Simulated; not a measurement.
# Pt_Ga in GaN (P6_3mc), charge +1

One charge state (+1) of a substitutional impurity in GaN (P6_3mc), run in a cell of 72 host atoms with 1 Ga taken out and 1 Pt put in.

Program: an electronic-structure code. Level of theory: plane-wave PAW DFT, r2SCAN; relaxation and single points of a defect supercell at fixed charge in a uniform background. Results are calculated unless marked as measured.

## (1) The starting structure

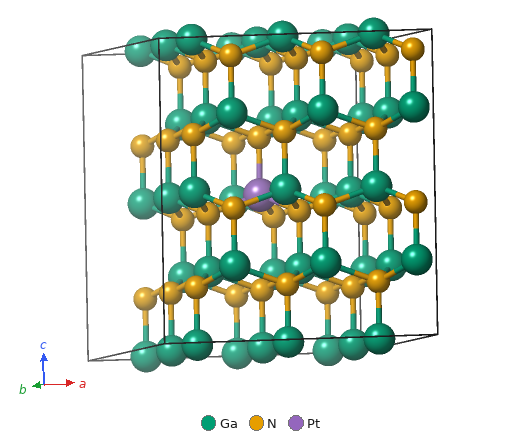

The cell as given, slightly off an axis (gallium teal, nitrogen orange, platinum purple). Some periodic images of atoms are drawn too.

The cell holds 72 atoms: 35 Ga, 36 N and 1 Pt. Cell: a = 9.550 Å, b = 9.550 Å, c = 10.368 Å, α = 90.0°, β = 90.0°, γ = 120.0°. It derives from GaN (space group P6_3mc). Nearest the centre at fractional (0.444, 0.556, 0.500): Pt34 at 0.00 Å, N11 at 1.95 Å, N43 at 1.95 Å, N35 at 1.95 Å, N40 at 1.95 Å, Ga9 at 3.18 Å, Ga13 at 3.18 Å, Ga41 at 3.18 Å. The cell carries charge +1.

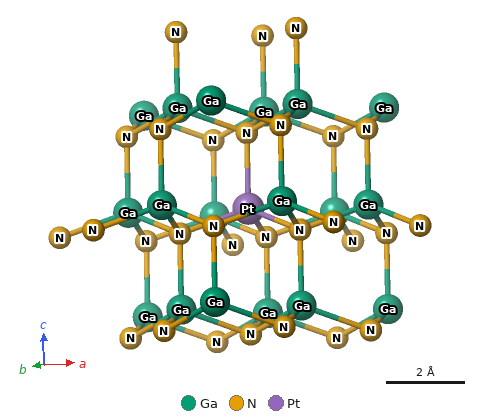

The atoms within 5 Å of the centre.

Coordinates:

```xyz
72
Lattice="9.5498 0.0000 0.0000 -4.7749 8.2704 0.0000 0.0000 0.0000 10.3677" Properties=species:S:1:pos:R:3 pbc="T T T"
Ga    1.5916    0.9189    2.5873
Ga    0.0000    1.8379    5.1792
N     1.5916    0.9189    4.5405
N     0.0000    1.8379    1.9486
Ga    1.5916    0.9189    7.7711
Ga    0.0000    1.8379   10.3630
N     1.5916    0.9189    9.7243
N     0.0000    1.8379    7.1324
Ga    0.0000    3.6757    2.5873
Ga   -1.5916    4.5947    5.1792
N     0.0000    3.6757    4.5405
N    -1.5916    4.5947    1.9486
Ga    0.0000    3.6757    7.7711
Ga   -1.5916    4.5947   10.3630
N     0.0000    3.6757    9.7243
N    -1.5916    4.5947    7.1324
Ga   -1.5916    6.4325    2.5873
Ga   -3.1833    7.3515    5.1792
N    -1.5916    6.4325    4.5405
N    -3.1833    7.3515    1.9486
Ga   -1.5916    6.4325    7.7711
Ga   -3.1833    7.3515   10.3630
N    -1.5916    6.4325    9.7243
N    -3.1833    7.3515    7.1324
Ga    4.7749    0.9189    2.5873
Ga    3.1833    1.8379    5.1792
N     4.7749    0.9189    4.5405
N     3.1833    1.8379    1.9486
Ga    4.7749    0.9189    7.7711
Ga    3.1833    1.8379   10.3630
N     4.7749    0.9189    9.7243
N     3.1833    1.8379    7.1324
Ga    3.1833    3.6757    2.5873
Pt    1.5916    4.5947    5.1792
N     3.1833    3.6757    4.5405
N     1.5916    4.5947    1.9486
Ga    3.1833    3.6757    7.7711
Ga    1.5916    4.5947   10.3630
N     3.1833    3.6757    9.7243
N     1.5916    4.5947    7.1324
Ga    1.5916    6.4325    2.5873
Ga    0.0000    7.3515    5.1792
N     1.5916    6.4325    4.5405
N     0.0000    7.3515    1.9486
Ga    1.5916    6.4325    7.7711
Ga    0.0000    7.3515   10.3630
N     1.5916    6.4325    9.7243
N     0.0000    7.3515    7.1324
Ga    7.9582    0.9189    2.5873
Ga    6.3665    1.8379    5.1792
N     7.9582    0.9189    4.5405
N     6.3665    1.8379    1.9486
Ga    7.9582    0.9189    7.7711
Ga    6.3665    1.8379   10.3630
N     7.9582    0.9189    9.7243
N     6.3665    1.8379    7.1324
Ga    6.3665    3.6757    2.5873
Ga    4.7749    4.5947    5.1792
N     6.3665    3.6757    4.5405
N     4.7749    4.5947    1.9486
Ga    6.3665    3.6757    7.7711
Ga    4.7749    4.5947   10.3630
N     6.3665    3.6757    9.7243
N     4.7749    4.5947    7.1324
Ga    4.7749    6.4325    2.5873
Ga    3.1833    7.3515    5.1792
N     4.7749    6.4325    4.5405
N     3.1833    7.3515    1.9486
Ga    4.7749    6.4325    7.7711
Ga    3.1833    7.3515   10.3630
N     4.7749    6.4325    9.7243
N     3.1833    7.3515    7.1324
```

Known beforehand: the electronic dielectric constant, (5.83, 5.83, 6.02), and the static one, (10.10, 10.10, 11.19), computed on the host (DFPT, PBEsol, on the r2SCAN cell), and a cell off the functional's own equilibrium shifts the ionic part.

The cell's shortest repeat is 9.5 Å.

The run is spin-polarised, with the moment locked to 2 μB.

## (2) Relaxing the atoms, r2SCAN

Random displacements of about 0.05 Å break the site symmetry at the start, so that the relaxation can reach a distorted minimum if there is one. Forces are taken at one point at (¼, ¼, ¼). The cell holds 1 electron fewer than the neutral one, with a uniform background that keeps it neutral on the whole. The moment is locked at 2 μB to get this spin state; other moments, where tried, are runs of their own.

Input file qp1_M2.relax/input.yaml:

```yaml
crystal:
  lattice:
    - [3.18327254, 0.0, 0.0]
    - [-1.59163627, 2.75679489, 0.0]
    - [0.0, 0.0, 5.18383161]
  atoms:
    - { symbol: Ga, position: [0.66666667, 0.33333333, 0.49910624] }
    - { symbol: Ga, position: [0.33333333, 0.66666667, 0.99910624] }
    - { symbol: "N", position: [0.66666667, 0.33333333, 0.87589376] }
    - { symbol: "N", position: [0.33333333, 0.66666667, 0.37589376] }
  supercell: [3, 3, 2]
  defects: [{ substitution: { at: 33, symbol: Pt } }]
total_charge: 1
basis:
  ecutwfc: 500
  xc_grid: 2
hamiltonian:
  xc: r2scan
  pseudopotentials: { kind: paw, paw: { folder: soft_1 } }
kpoints:
  mp_grid: { grid: [1, 1, 1], shift: [0.25, 0.25, 0.25] }
magnetization:
  spin_polarized: true
  initial_magnetization: 2
  spin_locking: { lock_magnetization: hard }
scf:
  occupations: { method: fixed }
  max_iter: 60
output:
  forces: true
  charged_corrections: { epsilon: [5.83, 5.83, 6.02], static_epsilon: [10.1, 10.1, 11.19] }
relax:
  f_tol: 0.02
  max_steps: 80
  random_displacement: { amplitude: 0.05, seed: 3778 }
checkpoint:
  write: "../qp1_M2.relax.run"
  compress: false
  write_wavefunctions: true
  write_every: 100000
```

Run with:

```console
dft run input.yaml --threads 4 --pin off --max-ram 15073MiB --backend cpu --events-out ev --progress --plain --runs-dir out
```

Numbers of over 12 decimals in the logs are rounded to 6 here.

Output:

```text
[... repeated set-up lines and file paths are left out, and long positions are rounded to six places ...]
Warning: This run holds its total moment fixed (magnetization.spin_locking.lock_magnetization: hard) and mixes its density by anderson or broyden (scf.mixing.algorithm, typed or taken by auto). [...]
Engine: dft, x86_64-unknown-linux-gnu
Pseudopotentials: kind: paw
Pseudopotential: Ga, paw, valence charge 13, recommended cutoff 500 eV (meta_gga), soft_1/Ga.paw
Pseudopotential: N, paw, valence charge 5, recommended cutoff 500 eV (meta_gga), soft_1/N.paw
Pseudopotential: Pt, paw, valence charge 18, recommended cutoff 500 eV (meta_gga), soft_1/Pt.paw
Functional definition: r2SCAN
  parameter k0 = 0.174
  parameter k1 = 0.065
  parameter a1 = 4.9479
  exchange = r2scan_x(k0 = k0, k1 = k1, a1 = a1)
  correlation = r2scan_c
Crystal: 72 atoms, lattice volume = 818.845 Å³
Basis set: ecut = 500 eV, 20899 PW (Γ), exchange–correlation on 144×144×160 points (8 copies of the dense FFT grid, shifted against one another)
Bands: 399, of which v1, the nominal top of the filled ones, is band 326 counted from 1 (325 counted from 0)
Symmetry: 1 space group operations
k-points: 1
Non-local potential: Ga, projectors of the file, l = 0: 2, l = 1: 2, l = 2: 3, l = 3: 1
Non-local potential: N, projectors of the file, l = 0: 2, l = 1: 2, l = 2: 1
Non-local potential: Pt, projectors of the file, l = 0: 3, l = 1: 2, l = 2: 2, l = 3: 1
PAW form: soft (Blöchl's): semilocal exchange-correlation on the pseudo side does not see the compensation charge
PAW frozen core: Ga, regenerated for the run's functional (the file was generated under x = pbe(κ = 0.804, μ = 0.219515), c = pbe(β = 0.066725))
PAW frozen core: N, regenerated for the run's functional (the file was generated under x = pbe(κ = 0.804, μ = 0.219515), c = pbe(β = 0.066725))
PAW frozen core: Pt, regenerated for the run's functional (the file was generated under x = pbe(κ = 0.804, μ = 0.219515), c = pbe(β = 0.066725))
PAW one-centre angular grid: Ga, 590 points (default); XC on 160 Gauss nodes
PAW one-centre angular grid: N, 302 points (default); XC on 160 Gauss nodes
PAW one-centre angular grid: Pt, 590 points (default); XC on 160 Gauss nodes
Initial density: superposition of atomic densities (chi_scale 0.1, normalization cell, long waves kept (reshape's long-wave potential 0.37 eV rms))
Starting moments: Σ|m| = 2 μB on 72 of 72 sites
Initial wavefunctions: pseudopotential atomic-orbital guess
Functional: x = r2scan, c = r2scan; τ floored in thin density (d = 2e-4 eV/Å³)
SCF iter   1: F=—  HF=-159135.511653 eV  |F-HF|=—  |Δ(HF+E_count)|=         —  Δρ=7.83e-2 (↑6.84e-2 ↓7.83e-2)  dr2=2.94e2  dr2_τ=4.51e0  dr2_m=5.08e-1  M=2.000 μB ∫|m|=2.024 μB  β_m=1.20  ethr=3.10e-3  ⟨swp⟩=4.0  Hψ=2099  notcnv=0  defer=138
preconditioner: auto → Resta (q_TF=auto, 2.627 Å⁻¹)  ε∞=4.4  [insulator: Δε(μ)=0.022 eV  Ē_g=17.945 eV  n_scr=236 (ndim 8)  ℏωp=32.9 eV  f_vac=0.000  ε∞_Penn≈4.4]
spin=Collinear: Resta preconditioning applied to the charge; magnetization (m = ρ↑ − ρ↓) channel mixes plain (no charge-response kernel on spin).
SCF iter   2: F=—  HF=-159104.701748 eV  |F-HF|=—  |Δ(HF+E_count)|=    3.08e1  Δρ=3.99e-2 (↑3.99e-2 ↓3.98e-2)  dr2=3.33e1  dr2_τ=2.24e0  dr2_m=5.48e-1  M=2.000 μB ∫|m|=2.179 μB  β_m=1.20  ethr=3.10e-3  ⟨swp⟩=4.0  Hψ=1558  notcnv=0  defer=141  κ⁻¹=1.0e0(r=1)
SCF iter   3: F=—  HF=-159103.240092 eV  |F-HF|=—  |Δ(HF+E_count)|=    1.46e0  Δρ=2.70e-2 (↑2.70e-2 ↓2.70e-2)  dr2=1.48e1  dr2_τ=5.67e-2  dr2_m=1.17e-2  M=2.000 μB ∫|m|=2.230 μB  β_m=1.20  ethr=3.10e-3  ⟨swp⟩=2.0  Hψ=1529  notcnv=0  defer=141  κ⁻¹=2.8e-2(r=2)
SCF iter   4: F=—  HF=-159102.265158 eV  |F-HF|=—  |Δ(HF+E_count)|=   9.75e-1  Δρ=1.27e-2 (↑1.27e-2 ↓1.26e-2)  dr2=3.11e0  dr2_τ=2.13e-2  dr2_m=8.50e-3  M=2.000 μB ∫|m|=2.197 μB  β_m=1.20  ethr=2.26e-3  ⟨swp⟩=2.5  Hψ=1525  notcnv=0  defer=141  κ⁻¹=5.6e-3(r=3)
SCF iter   5: F=—  HF=-159102.125859 eV  |F-HF|=—  |Δ(HF+E_count)|=   1.39e-1  Δρ=5.73e-3 (↑5.70e-3 ↓5.73e-3)  dr2=6.95e-1  dr2_τ=7.60e-3  dr2_m=1.06e-3  M=2.000 μB ∫|m|=2.157 μB  β_m=1.20  ethr=4.76e-4  ⟨swp⟩=2.5  Hψ=990  notcnv=0  defer=142  κ⁻¹=8.5e-4(r=4)
SCF iter   6: F=—  HF=-159102.120368 eV  |F-HF|=—  |Δ(HF+E_count)|=   5.49e-3  Δρ=2.10e-3 (↑2.00e-3 ↓2.10e-3)  dr2=8.23e-2  dr2_τ=9.04e-4  dr2_m=9.80e-4  M=2.000 μB ∫|m|=2.137 μB  β_m=1.20  ethr=1.07e-4  ⟨swp⟩=3.0  Hψ=1316  notcnv=0  defer=142  κ⁻¹=1.2e-4(r=5)
SCF iter   7: F=—  HF=-159102.153778 eV  |F-HF|=—  |Δ(HF+E_count)|=   3.34e-2  Δρ=1.52e-3 (↑1.52e-3 ↓1.48e-3)  dr2=3.25e-2  dr2_τ=1.95e-4  dr2_m=9.71e-5  M=2.000 μB ∫|m|=2.144 μB  β_m=1.20  ethr=1.26e-5  ⟨swp⟩=2.0  Hψ=1310  notcnv=0  defer=142  κ⁻¹=3.0e-5(r=6)
SCF iter   8: F=—  HF=-159102.170084 eV  |F-HF|=—  |Δ(HF+E_count)|=   1.63e-2  Δρ=7.32e-4 (↑6.95e-4 ↓7.32e-4)  dr2=8.12e-3  dr2_τ=5.66e-5  dr2_m=8.51e-5  M=2.000 μB ∫|m|=2.147 μB  β_m=1.20  ethr=4.98e-6  ⟨swp⟩=2.5  Hψ=1313  notcnv=0  defer=142  κ⁻¹=1.0e-5(r=7)
SCF iter   9: F=—  HF=-159102.172149 eV  |F-HF|=—  |Δ(HF+E_count)|=   2.06e-3  Δρ=1.55e-4 (↑1.55e-4 ↓1.53e-4)  dr2=3.68e-4  dr2_τ=6.49e-6  dr2_m=1.82e-5  M=2.000 μB ∫|m|=2.145 μB  β_m=1.20  ethr=1.25e-6  ⟨swp⟩=2.0  Hψ=1452  notcnv=0  defer=142  κ⁻¹=1.1e-6(r=8)
SCF iter  10: F=—  HF=-159102.172483 eV  |F-HF|=—  |Δ(HF+E_count)|=   3.35e-4  Δρ=1.11e-4 (↑1.11e-4 ↓9.95e-5)  dr2=1.41e-4  dr2_τ=2.07e-6  dr2_m=2.90e-6  M=2.000 μB ∫|m|=2.145 μB  β_m=1.20  ethr=5.65e-8  ⟨swp⟩=2.0  Hψ=1312  notcnv=0  defer=142  κ⁻¹=6.7e-6(r=8)
SCF iter  11: F=—  HF=-159102.172831 eV  |F-HF|=—  |Δ(HF+E_count)|=   3.48e-4  Δρ=5.90e-5 (↑5.85e-5 ↓5.90e-5)  dr2=4.59e-5  dr2_τ=5.59e-7  dr2_m=4.20e-7  M=2.000 μB ∫|m|=2.145 μB  β_m=1.20  ethr=2.17e-8  ⟨swp⟩=2.0  Hψ=1312  notcnv=0  defer=142  κ⁻¹=1.6e-6(r=8)
SCF iter  12: F=—  HF=-159102.172935 eV  |F-HF|=—  |Δ(HF+E_count)|=   1.04e-4  Δρ=3.07e-5 (↑2.80e-5 ↓3.07e-5)  dr2=1.24e-5  dr2_τ=1.83e-7  dr2_m=3.69e-7  M=2.000 μB ∫|m|=2.144 μB  β_m=1.20  ethr=7.04e-9  ⟨swp⟩=2.0  Hψ=1312  notcnv=0  defer=142  κ⁻¹=4.1e-6(r=8)
SCF iter  13: F=—  HF=-159102.172954 eV  |F-HF|=—  |Δ(HF+E_count)|=   1.95e-5  Δρ=1.87e-5 (↑1.87e-5 ↓1.62e-5)  dr2=5.21e-6  dr2_τ=6.67e-8  dr2_m=2.71e-7  M=2.000 μB ∫|m|=2.145 μB  β_m=1.20  ethr=1.53e-9  ⟨swp⟩=3.0  Hψ=2110  notcnv=0  κ⁻¹=2.7e-6(r=8)
SCF iter  14: F=-159102.172956 eV  HF=-159102.172956 eV  |F-HF|=8.07e-7  |Δ(HF+E_count)|=   1.47e-6  Δρ=1.29e-5 (↑1.29e-5 ↓1.14e-5)  dr2=2.42e-6  dr2_τ=2.26e-8  dr2_m=3.64e-8  M=2.000 μB ∫|m|=2.145 μB  ethr=7.98e-10  ⟨swp⟩=3.0  Hψ=2110  notcnv=0
SCF 1 converged in 14 iterations: F = -159102.172956 eV  dr2 = 2.42e-6
[...]
relax step   7: F+E_penalty+E_count = -159104.28457874 eV  Δ(F+E_penalty+E_count) = -1.055e-3 eV  max|allowed force component| = 3.726e-2 eV/Å  Δτ_max = 0.0054 Å  (10 SCF iters, accepted)
relax step   8: F+E_penalty+E_count = -159104.28479499 eV  Δ(F+E_penalty+E_count) = -2.162e-4 eV  max|allowed force component| = 4.320e-2 eV/Å  Δτ_max = 0.0065 Å  (10 SCF iters, accepted)
relax step   9: F+E_penalty+E_count = -159104.28513938 eV  Δ(F+E_penalty+E_count) = -3.444e-4 eV  max|allowed force component| = 1.294e-2 eV/Å  Δτ_max = 0.0021 Å  (6 SCF iters, dr2 threshold 8.95e-7 eV, accepted)
iter 1 solved again at ethr=9.26e-11 eV; its pass at ethr=3.10e-3 eV (dr2=6.04e-7 eV) is discarded
SCF iter   1: F=—  HF=-159104.285139 eV  |F-HF|=—  |Δ(HF+E_count)|=         —  Δρ=5.06e-6 (↑5.06e-6 ↓4.71e-6)  dr2=6.04e-7  dr2_τ=4.48e-9  dr2_m=9.27e-9  M=2.000 μB ∫|m|=2.160 μB  β_m=1.20  ethr=9.26e-11  ⟨swp⟩=1.0  Hψ=2024  notcnv=0  defer=135
SCF iter   2: F=—  HF=-159104.285139 eV  |F-HF|=—  |Δ(HF+E_count)|=   9.76e-8  Δρ=3.93e-6 (↑3.93e-6 ↓3.56e-6)  dr2=3.69e-7  dr2_τ=2.33e-9  dr2_m=2.23e-9  M=2.000 μB ∫|m|=2.160 μB  β_m=1.20  ethr=9.26e-11  ⟨swp⟩=2.0  Hψ=991  notcnv=0  defer=135  κ⁻¹=1.0e0(r=1)
SCF iter   3: F=—  HF=-159104.285139 eV  |F-HF|=—  |Δ(HF+E_count)|=   8.21e-8  Δρ=1.46e-6 (↑1.05e-6 ↓1.46e-6)  dr2=3.36e-8  dr2_τ=6.49e-10  dr2_m=2.56e-9  M=2.000 μB ∫|m|=2.160 μB  β_m=1.20  ethr=1.53e-11  ⟨swp⟩=2.0  Hψ=2372  notcnv=0  κ⁻¹=1.8e-2(r=2)
SCF iter   4: F=-159104.285139 eV  HF=-159104.285139 eV  |F-HF|=3.20e-9  |Δ(HF+E_count)|=   1.40e-8  Δρ=7.94e-7 (↑7.94e-7 ↓6.52e-7)  dr2=1.01e-8  dr2_τ=2.13e-10  dr2_m=1.31e-9  M=2.000 μB ∫|m|=2.160 μB  ethr=5.15e-12  ⟨swp⟩=3.0  Hψ=2110  notcnv=0
SCF 10 converged in 4 iterations: F = -159104.285139 eV  dr2 = 1.01e-8
relax step  10: F+E_penalty+E_count = -159104.28513949 eV  Δ(F+E_penalty+E_count) = -1.162e-7 eV  max|allowed force component| = 1.312e-2 eV/Å  Δτ_max = 0.0000 Å  (4 SCF iters, accepted)
NSCF: frozen V_eff on 1 k-points
the band table was solved once a step of the walk had ended and its energy, with any forces and stress, was formed, with the checks that follow a solve (2979 applications of the Hamiltonian). They found nothing against the state; [...]
iter 1 solved again at ethr=1.57e-12 eV; its pass at ethr=3.10e-3 eV (dr2=1.02e-8 eV) is discarded
SCF iter   1: F=—  HF=-159104.285139 eV  |F-HF|=—  |Δ(HF+E_count)|=         —  Δρ=7.95e-7 (↑7.95e-7 ↓6.52e-7)  dr2=1.01e-8  dr2_τ=2.14e-10  dr2_m=1.31e-9  M=2.000 μB ∫|m|=2.160 μB  β_m=1.20  ethr=1.57e-12  ⟨swp⟩=2.0  Hψ=2855  notcnv=0
SCF iter   2: F=-159104.285139 eV  HF=-159104.285139 eV  |F-HF|=1.34e-9  |Δ(HF+E_count)|=   5.12e-9  Δρ=6.19e-7 (↑6.19e-7 ↓4.09e-7)  dr2=6.15e-9  dr2_τ=7.95e-11  dr2_m=3.84e-10  M=2.000 μB ∫|m|=2.160 μB  ethr=1.56e-12  ⟨swp⟩=3.0  Hψ=1787  notcnv=0
SCF 11 converged in 2 iterations: F = -159104.285139 eV  dr2 = 6.15e-9
NSCF: frozen V_eff on 1 k-points
the band table was solved once a step of the walk had ended and its energy, with any forces and stress, was formed, with the checks that follow a solve (2246 applications of the Hamiltonian). They found nothing against the state; [...]
SCF converged after 2 iterations
Stability not checked: this state was not tested for a lower state beside it, because the mixer in use, unlike msr1, does not test its closes by its own steps (another_mixer; see scf.mixing.algorithm and scf.lower_state_search)
Magnetization: 2.0000 μB (327.0000 up, 325.0000 down)
Absolute magnetization: 2.1640 μB (∫|ρ↑−ρ↓|, with the PAW one-centre terms)
Spin contamination: 0.0097 ħ² per cell (⟨S²⟩ above its minimum at these occupations)
Per-site moments (μB) at R_I (Å): [(7.525410239146933e-5, 0.801072), (0.0040003, 0.797714), (0.00062527, 0.797222), [... 69 left out ...]
Free energy (F): -159104.285139 eV
Harris-Foulkes:  -159104.285139 eV  (|F-HF|=1.34e-9)
Internal energy: -159104.285139 eV  (E = F + TS)
E sigma→0 (E₀):  -159104.285139 eV
Fermi energy:    10.170590 (↑ 10.170590, ↓ 9.417021) eV
--- Per-component energies (eV) ---
  E_band       = -779.364434
  E_kinetic    = 9126.899204
  E_local      = -51568.466897  (includes V_loc(G=0)·N_el)
  E_nonlocal   = -1614.934470
  E_hartree    = 32215.415345
  E_xc         = -4323.748235
  E_vxc        = -5268.893998  (∫ρ·V_xc dr)
  E_paw        = -84588.313679  (= ΣΔE_a)
  E_vpaw       = -16175.543639  (= ΣTr[D̂ρ^β])
  E_aug_tail   = 0.001534  (compensation charges beyond the density's cutoff)
  E_vtau       = 290.743527  (kinetic-family band-sum trace: ∫τ·v_τ [+ j·A + Jᵃ·Aᵃ] dr)
  E_ewald      = -58326.984704
  E_core_change = -24.153237  (= ΣΔE_core)
  E_smearing   = -0.000000  (= −TS)
  E_closure    = -0.000000  (closes the sum)
  E_deformation_potential = 18.257762  (in the stress; not in F)
  Σ components = -159104.285139   (vs F -159104.285139, Δ=0.00e0)
--- Forces (eV/Å), atoms counted from 1 ---
  atom   1  Ga    -0.00014751    -0.00250175    -0.00123532
  atom   2  Ga    -0.00064242    -0.00246876     0.00116909
  [... 6 atoms left out ...]
  atom   9  Ga     0.00116279     0.00212949    -0.00543651
  [... 1 atom left out ...]
  atom  11  N     -0.00016533     0.00369832     0.00348314
  [... 1 atom left out ...]
  atom  13  Ga    -0.00229426    -0.00268880     0.00264332
  [... 19 atoms left out ...]
  atom  33  Ga    -0.00095470    -0.00106274     0.00560988
  atom  34  Pt    -0.00809240    -0.00815391     0.01321418
  atom  35  N      0.00440107     0.00465527     0.00191320
  [... 4 atoms left out ...]
  atom  40  N      0.00432915    -0.00350024    -0.00774841
  atom  41  Ga    -0.00192432    -0.00080107     0.00913362
  [... 1 atom left out ...]
  atom  43  N      0.00105009     0.00609150    -0.00861634
  [... 1 atom left out ...]
  atom  45  Ga     0.00036448     0.00713609     0.00169492
  [... 27 atoms left out ...]
  max |Σ_I F_I| component: 8.36e-3 eV/Å
--- Charged-cell corrections in eV (Makov–Payne, q = +1.000 e, ε = [10.100, 10.100, 11.190]) ---
  F (periodic)     = -159104.285139  (uncorrected; the corrections below are reported, never added to it)
  E_corr1          = +0.209877  (monopole, q²α_M/2ε̄L, of the cell on which ε is isotropic)
  F Makov-Payne    = -159104.075262  (F + E_corr1; no measured alignment; for a localised charge, not one spread in a band: unchecked)
  no potential alignment in this run, which stands beside a crystal: run the host's input off dft write-host-input, and read the two finished runs by dft place-levels (neither reads a slab, a wire or a sheet, whose cell leaves a vacuum)
--- Band table (eV) ---
  k-point 0 ↑: bands = ["-91.5871", "-45.2837", "-45.2340", "-45.0509", [... 391 left out ...] "18.8006", "18.8300", "18.9359", "19.0639"]
  k-point 0 ↓: bands = ["-90.9723", "-44.7344", "-44.5053", "-44.0844", [... 391 left out ...] "18.8482", "18.8884", "18.9785", "19.1631"]
--- Relaxed structure (10 steps of the walk, 9 accepted, 0 SCFs on fresh bases) ---
  F+E_penalty+E_count = -159104.28513949 eV   max|allowed force component| = 1.312e-2 eV/Å
  atoms:
    - { symbol: Ga, position: [0.220737, 0.111037, 0.249906] }
    - { symbol: Ga, position: [0.107978, 0.220430, 0.500466] }
    [... 6 atoms left out ...]
    - { symbol: Ga, position: [0.218488, 0.443870, 0.246387] }
    [... 1 atom left out ...]
    - { symbol: N, position: [0.208132, 0.439846, 0.434577] }
    [... 1 atom left out ...]
    - { symbol: Ga, position: [0.218410, 0.442200, 0.750112] }
    [... 19 atoms left out ...]
    - { symbol: Ga, position: [0.555251, 0.442912, 0.246819] }
    - { symbol: Pt, position: [0.449842, 0.556776, 0.497629] }
    - { symbol: N, position: [0.560733, 0.435912, 0.439815] }
    [... 4 atoms left out ...]
    - { symbol: N, position: [0.447361, 0.554721, 0.691306] }
    - { symbol: Ga, position: [0.555092, 0.780939, 0.246302] }
    [... 1 atom left out ...]
    - { symbol: N, position: [0.559645, 0.793570, 0.435783] }
    [... 1 atom left out ...]
    - { symbol: Ga, position: [0.558313, 0.782546, 0.750990] }
    [... 27 atoms left out ...]
```

Run time: 10 min. Hardware: 4 threads of Intel Xeon Platinum 8259CL at 2.50GHz (Skylake/Cascade Lake), shared host; peak memory 5.1 GiB; 39 min of CPU time.

[end of part 1 of 2]

[Logs are printed without paths, hosts, clocks, repeated set-up lines and the standing remarks that a program may print on its own settings, such as how far it seeks lower states.]

[Hosts, paths, dates, database ids (printed as entryN), source tags and the programs' standing remarks are cut or masked in the printed files.]

[A defect's name tells the site on which it was built; relaxed atoms can leave that site.]

[For some hosts the program warned that the k-mesh of the response run may be too coarse for force constants and the static dielectric constant; such warnings are not shown here.]
